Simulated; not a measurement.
Geometry relaxation of Yb₃Co₉B₅ (part 1 of 3)

Yb₃Co₉B₅ (defect cell, 17 atoms in the cell), computed with DFT, PBEsol, plane waves, PAW, no spin polarisation.

The structure derives from an entry of the Crystallography Open Database. Figures and captions count atoms from 1; the log counts them from 0 in places.

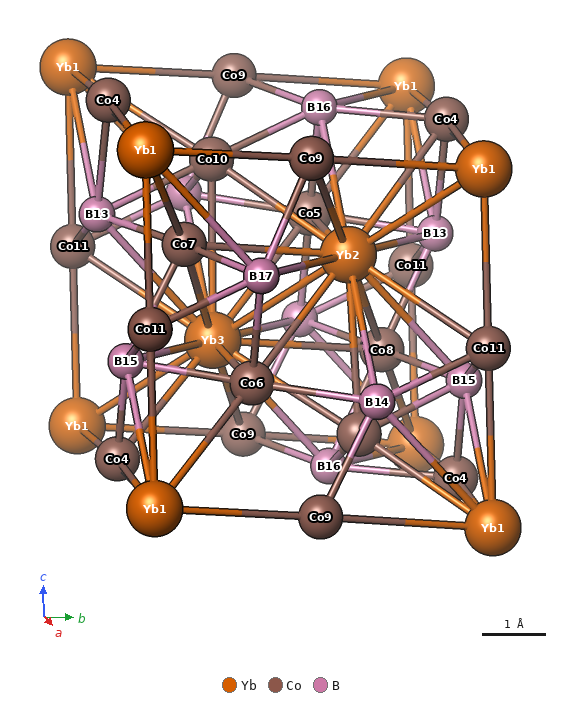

Fig. 1: The input geometry (ball-and-stick view of the cell of the calculation, seen slightly off an axis; atoms are numbered from 1 in the order of the input). An atom can appear more than once, as a periodic image.

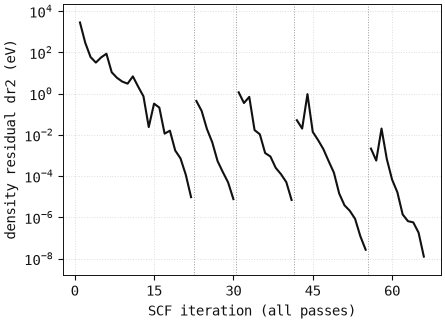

Fig. 2: Convergence of the self-consistent field: density residual dr2 against the SCF iteration. The dotted lines part the SCF passes of the relaxation: geometry steps, rejected trials and re-solves on a re-selected basis. The 5 passes take 8 to 22 iterations each, 66 in all.

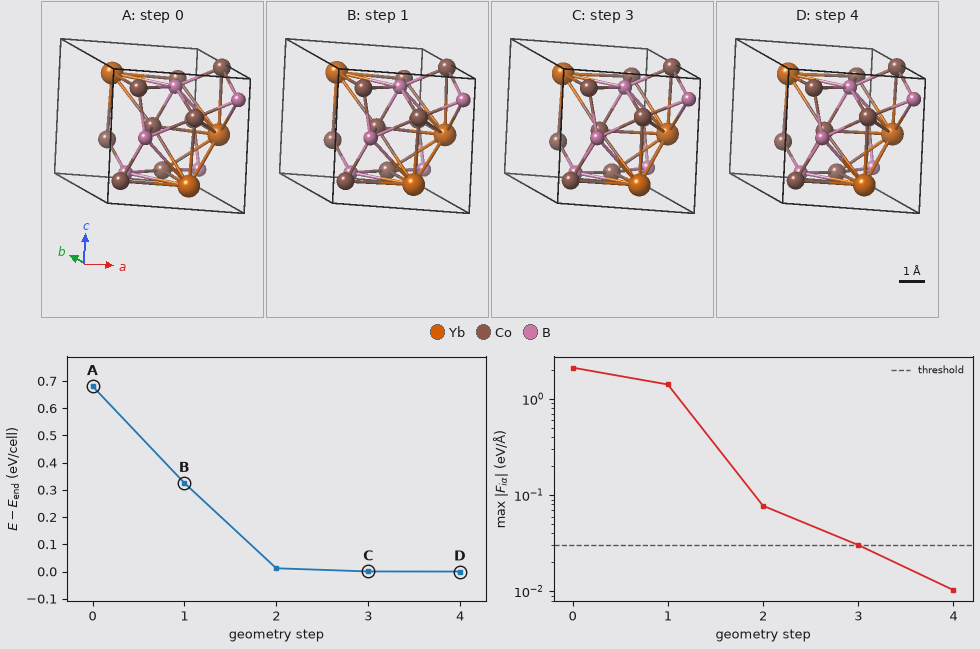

Fig. 3: Frames of the relaxation (ball-and-stick view of the cell of the calculation (origin shifted), seen slightly off an axis) above the curves, on which the letters mark them (the first geometry is step 0 here and step 1 in the log).

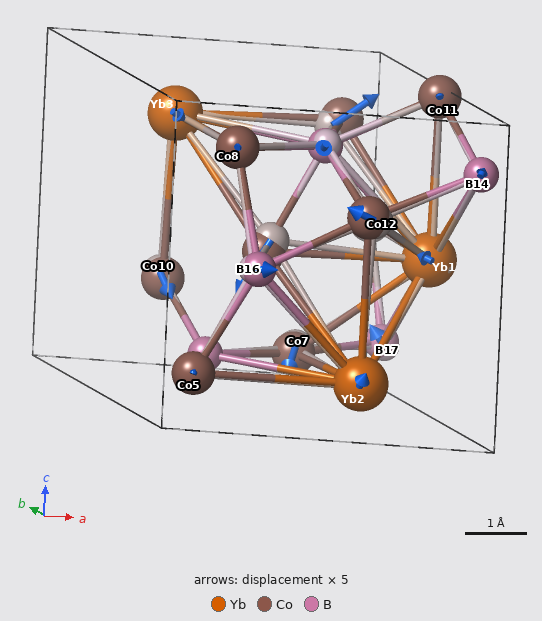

Fig. 4: Start (faint) and end (solid) with the displacements as blue arrows, magnified 5 times (ball-and-stick view of the cell of the calculation (origin shifted), seen slightly off an axis). After 4 geometry steps the energy has fallen by 0.681 eV per cell of the calculation. The largest force component goes from 2.1 to 0.01 eV/Å. Co4 moves most: 0.22 Å. By element the largest moves are Co 0.22 Å, B 0.09 Å, Yb 0.07 Å. The cell doesn't change. Among the contacts that change: Co4–B13 2.205 → 2.000 Å, Co4–B15 1.877 → 2.041 Å, Yb1–B16 2.869 → 3.023 Å, Co12–B16 2.183 → 2.041 Å. (Atoms are counted from 1 in the order of the input.)

These pictures come from the run below.

Input
```yaml
crystal:
  lattice:
    - [4.9696189953, -2.9e-09, -2.9039803054]
    - [-2.4848095002, -4.3038162956, -2.9039803054]
    - [-2.4848094951, 4.3038162985, -2.9039803054]
  atoms:
    - { symbol: Yb, position: [0.0, 0.0, 0.0] }
    - { symbol: Yb, position: [0.6666666667, 0.6666666667, 0.6666666667] }
    - { symbol: Yb, position: [0.3333333333, 0.3333333333, 0.3333333333] }
    - { symbol: Co, position: [0.5144392302, 1.0016942548, 0.0267319238] }
    - { symbol: Co, position: [0.1666666667, 0.6666666667, 0.6666666667] }
    - { symbol: Co, position: [0.8164246044, 0.3384794737, 0.3257276611] }
    - { symbol: Co, position: [0.6728542387, 0.1805169274, 0.6706785611] }
    - { symbol: Co, position: [0.3333333333, 0.8333333333, 0.3333333333] }
    - { symbol: Co, position: [0.0045606083, 0.4897457703, 0.0036650851] }
    - { symbol: Co, position: [0.3239758723, 0.3455505335, 0.8365248774] }
    - { symbol: Co, position: [0.0, 1.0, 0.5] }
    - { symbol: Co, position: [0.6940274871, 0.6790627959, 0.1728662782] }
    - { symbol: B, position: [0.3333333333, 1.0, 0.6666666667] }
    - { symbol: B, position: [1.0, 0.6666666667, 0.3333333333] }
    - { symbol: B, position: [0.6666666667, 1.0, 0.3333333333] }
    - { symbol: B, position: [0.3333333333, 0.6666666667, 1.0] }
    - { symbol: B, position: [0.0, 0.3333333333, 0.6666666667] }
basis:
  ecutwfc: 420
  xc_grid: 2
kpoints:
  mp_grid: { grid: [4, 4, 4], shift: [0.5, 0.5, 0.5] }
hamiltonian:
  xc: pbesol
scf:
  occupations: { method: cold, width: 0.005 }
output:
  forces: true
  eigenvalues: true
relax:
  adjacent_minimum: "off"
  f_tol: 0.03
  max_steps: 40
```

Launch command:
```bash
dft run input.yaml --threads 8 --pin off --max-ram 14336MiB --backend cpu --events-out ev --progress --plain --runs-dir out
```

The program's output
```
Engine: dft, x86_64-unknown-linux-gnu
Pseudopotentials: kind: paw
Pseudopotential: Yb, paw, valence charge 24, recommended cutoff 420 eV (normal), Yb.paw
Pseudopotential: Co, paw, valence charge 17, recommended cutoff 420 eV (normal), Co.paw
Pseudopotential: B, paw, valence charge 3, recommended cutoff 420 eV (normal), B.paw
Functional definition: PBEsol
  exchange = pbesol_x
  correlation = pbesol_c
Crystal: 17 atoms, lattice volume = 186.334 Å³
Basis set: ecut = 420 eV, 3663 PW (Γ), exchange–correlation on 80×80×80 points (8 copies of the dense FFT grid, shifted against one another)
Bands: 144, of which v1, the nominal top of the filled ones, is band 120 counted from 1 (119 counted from 0)
Symmetry: 1 space group operations
Space group: P1 (ITA 1), of the structure as read, at distance tolerance 5.7e-5 Å
k-points: 32 of 64 (time reversal used)
Non-local potential: Yb, projectors of the file, l = 0: 3, l = 1: 2, l = 2: 2, l = 3: 3
Non-local potential: Co, projectors of the file, l = 0: 3, l = 1: 2, l = 2: 3, l = 3: 1
Non-local potential: B, projectors of the file, l = 0: 2, l = 1: 2, l = 2: 1
PAW form: soft (Blöchl's): semilocal exchange-correlation on the pseudo side does not see the compensation charge
PAW frozen core: Yb, regenerated for the run's functional, and the local potential with it (the file was generated under x = pbe(κ = 0.804, μ = 0.2195149727645171), c = pbe(β = 0.06672455060314922))
PAW frozen core: Co, regenerated for the run's functional, and the local potential with it (the file was generated under x = pbe(κ = 0.804, μ = 0.2195149727645171), c = pbe(β = 0.06672455060314922))
PAW frozen core: B, regenerated for the run's functional, and the local potential with it (the file was generated under x = pbe(κ = 0.804, μ = 0.2195149727645171), c = pbe(β = 0.06672455060314922))
PAW one-centre angular grid: Yb, 590 points (default); XC on 64 Gauss nodes
PAW one-centre angular grid: Co, 590 points (default); XC on 64 Gauss nodes
PAW one-centre angular grid: B, 110 points (default); XC on 64 Gauss nodes
Initial density: superposition of atomic densities (chi_scale 0.1, normalization cell, long waves kept (reshape's long-wave potential 0.01 eV rms))
Initial wavefunctions: pseudopotential atomic-orbital guess
Functional: x = pbesol(κ = 0.804, μ = 0.12345679012345678), c = pbesol(β = 0.046)
SCF iter   1: F=—  HF=-87691.659058 eV  |F-HF|=—  |Δ(HF+E_count)|=         —  Δρ=1.18e0  dr2=2.81e3  ethr=3.10e-3  ⟨swp⟩=5.0  Hψ=19148  notcnv=0  defer=8
preconditioner: auto → Kerker (q_TF=auto, 2.846 Å⁻¹)  [metal: Δε(μ)=0.000 eV  Ē_g=8.063 eV  σ=0.005 eV  W_gap=0.04  n_scr=74 (ndim 8)  ℏωp=34.6 eV  f_vac=0.000  D(μ)=89.75/eV (n_scr^D=2570)]
SCF iter   2: F=—  HF=-87654.247653 eV  |F-HF|=—  |Δ(HF+E_count)|=    3.74e1  S|Δr|=    0.00e0  Δρ=3.86e-1  dr2=2.90e2  ethr=3.10e-3  ⟨swp⟩=4.2  Hψ=10907  notcnv=0  defer=491
SCF iter   3: F=—  HF=-87641.509870 eV  |F-HF|=—  |Δ(HF+E_count)|=    1.27e1  S|Δr|=    0.00e0  Δρ=1.84e-1  dr2=5.93e1  ethr=3.10e-3  ⟨swp⟩=3.0  Hψ=9397  notcnv=0  defer=592
SCF iter   4: F=—  HF=-87637.511123 eV  |F-HF|=—  |Δ(HF+E_count)|=    4.00e0  S|Δr|=    0.00e0  Δρ=1.28e-1  dr2=3.19e1  ethr=3.10e-3  ⟨swp⟩=3.0  Hψ=9235  notcnv=0  defer=552
SCF iter   5: F=—  HF=-87636.481409 eV  |F-HF|=—  |Δ(HF+E_count)|=    1.03e0  S|Δr|=    0.00e0  Δρ=1.62e-1  dr2=5.70e1  ethr=3.10e-3  ⟨swp⟩=3.3  Hψ=6809  notcnv=0  defer=552
SCF iter   6: F=—  HF=-87636.666461 eV  |F-HF|=—  |Δ(HF+E_count)|=   1.85e-1  S|Δr|=    0.00e0  Δρ=2.02e-1  dr2=8.56e1  ethr=3.10e-3  ⟨swp⟩=3.0  Hψ=8229  notcnv=0  defer=579
SCF iter   7: F=—  HF=-87636.504062 eV  |F-HF|=—  |Δ(HF+E_count)|=   1.62e-1  S|Δr|=    0.00e0  Δρ=8.44e-2  dr2=1.08e1  ethr=3.10e-3  ⟨swp⟩=3.1  Hψ=5479  notcnv=0  defer=579
SCF iter   8: F=—  HF=-87636.221689 eV  |F-HF|=—  |Δ(HF+E_count)|=   2.82e-1  S|Δr|=    0.00e0  Δρ=5.70e-2  dr2=5.81e0  ethr=3.10e-3  ⟨swp⟩=2.5  Hψ=6071  notcnv=0  defer=592
SCF iter   9: F=—  HF=-87635.678918 eV  |F-HF|=—  |Δ(HF+E_count)|=   5.43e-1  S|Δr|=    0.00e0  Δρ=4.47e-2  dr2=3.81e0  ethr=2.42e-3  ⟨swp⟩=2.2  Hψ=6223  notcnv=0  defer=592
SCF iter  10: F=—  HF=-87635.526790 eV  |F-HF|=—  |Δ(HF+E_count)|=   1.52e-1  S|Δr|=    0.00e0  Δρ=3.90e-2  dr2=3.04e0  ethr=1.59e-3  ⟨swp⟩=1.9  Hψ=6931  notcnv=0  defer=590
SCF iter  11: F=—  HF=-87635.497840 eV  |F-HF|=—  |Δ(HF+E_count)|=   2.90e-2  S|Δr|=    0.00e0  Δρ=5.87e-2  dr2=6.84e0  ethr=1.27e-3  ⟨swp⟩=2.1  Hψ=5693  notcnv=0  defer=590  recentre
SCF iter  12: F=—  HF=-87635.414152 eV  |F-HF|=—  |Δ(HF+E_count)|=   8.37e-2  S|Δr|=    0.00e0  Δρ=3.26e-2  dr2=2.17e0  ethr=1.27e-3  ⟨swp⟩=1.8  Hψ=5142  notcnv=0  defer=590
SCF iter  13: F=—  HF=-87635.289086 eV  |F-HF|=—  |Δ(HF+E_count)|=   1.25e-1  S|Δr|=    0.00e0  Δρ=1.89e-2  dr2=7.38e-1  ethr=9.04e-4  ⟨swp⟩=1.9  Hψ=6707  notcnv=0  defer=590
SCF iter  14: F=—  HF=-87635.264627 eV  |F-HF|=—  |Δ(HF+E_count)|=   2.45e-2  S|Δr|=    0.00e0  Δρ=5.66e-3  dr2=2.38e-2  ethr=3.08e-4  ⟨swp⟩=2.1  Hψ=5241  notcnv=0  defer=590
SCF iter  15: F=—  HF=-87635.253539 eV  |F-HF|=—  |Δ(HF+E_count)|=   1.11e-2  S|Δr|=    0.00e0  Δρ=1.23e-2  dr2=3.24e-1  ethr=9.92e-6  ⟨swp⟩=3.2  Hψ=8354  notcnv=0  defer=590
SCF iter  16: F=—  HF=-87635.245819 eV  |F-HF|=—  |Δ(HF+E_count)|=   7.72e-3  S|Δr|=    0.00e0  Δρ=1.02e-2  dr2=2.10e-1  ethr=9.92e-6  ⟨swp⟩=3.0  Hψ=7152  notcnv=0  defer=590
SCF iter  17: F=—  HF=-87635.242515 eV  |F-HF|=—  |Δ(HF+E_count)|=   3.30e-3  S|Δr|=    0.00e0  Δρ=2.43e-3  dr2=1.14e-2  ethr=9.92e-6  ⟨swp⟩=1.8  Hψ=5763  notcnv=0  defer=590
SCF iter  18: F=—  HF=-87635.242411 eV  |F-HF|=—  |Δ(HF+E_count)|=   1.05e-4  S|Δr|=    0.00e0  Δρ=2.81e-3  dr2=1.59e-2  ethr=4.76e-6  ⟨swp⟩=2.0  Hψ=6378  notcnv=0  defer=590
SCF iter  19: F=—  HF=-87635.242012 eV  |F-HF|=—  |Δ(HF+E_count)|=   3.98e-4  S|Δr|=    0.00e0  Δρ=8.78e-4  dr2=1.74e-3  ethr=4.76e-6  ⟨swp⟩=2.0  Hψ=5108  notcnv=0  defer=590
SCF iter  20: F=—  HF=-87635.241964 eV  |F-HF|=—  |Δ(HF+E_count)|=   4.83e-5  S|Δr|=    0.00e0  Δρ=5.53e-4  dr2=7.22e-4  ethr=7.26e-7  ⟨swp⟩=1.6  Hψ=4607  notcnv=0  defer=590
SCF iter  21: F=—  HF=-87635.241931 eV  |F-HF|=—  |Δ(HF+E_count)|=   3.28e-5  S|Δr|=    0.00e0  Δρ=2.11e-4  dr2=1.16e-4  ethr=3.01e-7  ⟨swp⟩=1.4  Hψ=4181  notcnv=0  defer=590
SCF iter  22: F=-87635.241917 eV  HF=-87635.241927 eV  |F-HF|=1.03e-5  |Δ(HF+E_count)|=   4.02e-6  S|Δr|=    0.00e0  Δρ=6.46e-5  dr2=9.47e-6  ethr=9.37e-9  ⟨swp⟩=12.5  Hψ=31930  notcnv=0
SCF 1 converged in 22 iterations: F = -87635.241917 eV  dr2 = 9.47e-6
  greatest PAW one-centre occupation: 1.000 electrons in one spin orbital (limit 2), on the Co atom at site 11 (counted from 0), in its partial waves of l = 1
relax step   1: F+E_penalty+E_count = -87635.24191691 eV  Δ(F+E_penalty+E_count) = +0.000e0 eV  max|allowed force component| = 2.120e0 eV/Å  Δτ_max = 0.0000 Å  (22 SCF iters, dr2 threshold 2.25e-5 eV, accepted)
Initial density: handed on by an earlier stage of this run
Initial wavefunctions: those handed on with the density
iter 1 solved again at ethr=1.85e-4 eV; its pass at ethr=3.10e-3 eV (dr2=4.43e-1 eV) is discarded
SCF iter   1: F=—  HF=-87635.657848 eV  |F-HF|=—  |Δ(HF+E_count)|=         —  Δρ=1.45e-2  dr2=4.38e-1  ethr=1.85e-4  ⟨swp⟩=2.0  Hψ=13954  notcnv=0  defer=586
preconditioner: auto → Kerker (q_TF=auto, 2.846 Å⁻¹)  [metal: Δε(μ)=0.003 eV  Ē_g=7.486 eV  σ=0.005 eV  W_gap=0.29  n_scr=74 (ndim 8)  ℏωp=34.6 eV  f_vac=0.000  D(μ)=33.40/eV (n_scr^D=574)]
SCF iter   2: F=—  HF=-87635.620520 eV  |F-HF|=—  |Δ(HF+E_count)|=   3.73e-2  S|Δr|=    0.00e0  Δρ=6.84e-3  dr2=1.44e-1  ethr=1.82e-4  ⟨swp⟩=2.1  Hψ=5478  notcnv=0  defer=586
SCF iter   3: F=—  HF=-87635.602158 eV  |F-HF|=—  |Δ(HF+E_count)|=   1.84e-2  S|Δr|=    0.00e0  Δρ=2.83e-3  dr2=1.91e-2  ethr=6.01e-5  ⟨swp⟩=3.2  Hψ=7871  notcnv=0  defer=586
SCF iter   4: F=—  HF=-87635.599346 eV  |F-HF|=—  |Δ(HF+E_count)|=   2.81e-3  S|Δr|=    0.00e0  Δρ=1.79e-3  dr2=4.38e-3  ethr=7.94e-6  ⟨swp⟩=3.0  Hψ=8235  notcnv=0  defer=586
SCF iter   5: F=—  HF=-87635.597769 eV  |F-HF|=—  |Δ(HF+E_count)|=   1.58e-3  S|Δr|=    0.00e0  Δρ=5.46e-4  dr2=5.40e-4  ethr=1.83e-6  ⟨swp⟩=2.9  Hψ=7199  notcnv=0  defer=586
SCF iter   6: F=—  HF=-87635.597761 eV  |F-HF|=—  |Δ(HF+E_count)|=   7.81e-6  S|Δr|=    0.00e0  Δρ=3.60e-4  dr2=1.57e-4  ethr=2.25e-7  ⟨swp⟩=2.1  Hψ=8067  notcnv=0  defer=586
SCF iter   7: F=—  HF=-87635.597715 eV  |F-HF|=—  |Δ(HF+E_count)|=   4.67e-5  S|Δr|=    0.00e0  Δρ=1.73e-4  dr2=4.92e-5  ethr=4.17e-8  ⟨swp⟩=12.1  Hψ=28924  notcnv=0
SCF iter   8: F=-87635.597697 eV  HF=-87635.597706 eV  |F-HF|=8.99e-6  |Δ(HF+E_count)|=   9.31e-6  S|Δr|=    0.00e0  Δρ=6.42e-5  dr2=7.64e-6  ethr=2.05e-8  ⟨swp⟩=6.2  Hψ=18249  notcnv=0
SCF 2 converged in 8 iterations: F = -87635.597697 eV  dr2 = 7.64e-6
  greatest PAW one-centre occupation: 1.000 electrons in one spin orbital (limit 2), on the Co atom at site 5 (counted from 0), in its partial waves of l = 1
relax step   2: F+E_penalty+E_count = -87635.59769651 eV  Δ(F+E_penalty+E_count) = -3.558e-1 eV  max|allowed force component| = 1.416e0 eV/Å  Δτ_max = 0.0675 Å  (8 SCF iters, dr2 threshold 1.00e-4 eV, accepted)
iter 1 solved again at ethr=4.73e-4 eV; its pass at ethr=3.10e-3 eV (dr2=1.13e0 eV) is discarded
```

Run time: the run behind this (17 atoms in its input) took 45 s of wall time on 8 threads of AMD EPYC 9B45 (Zen 5), with a peak memory of 1.7 GiB. The host was shared with other jobs. The program was a development build.
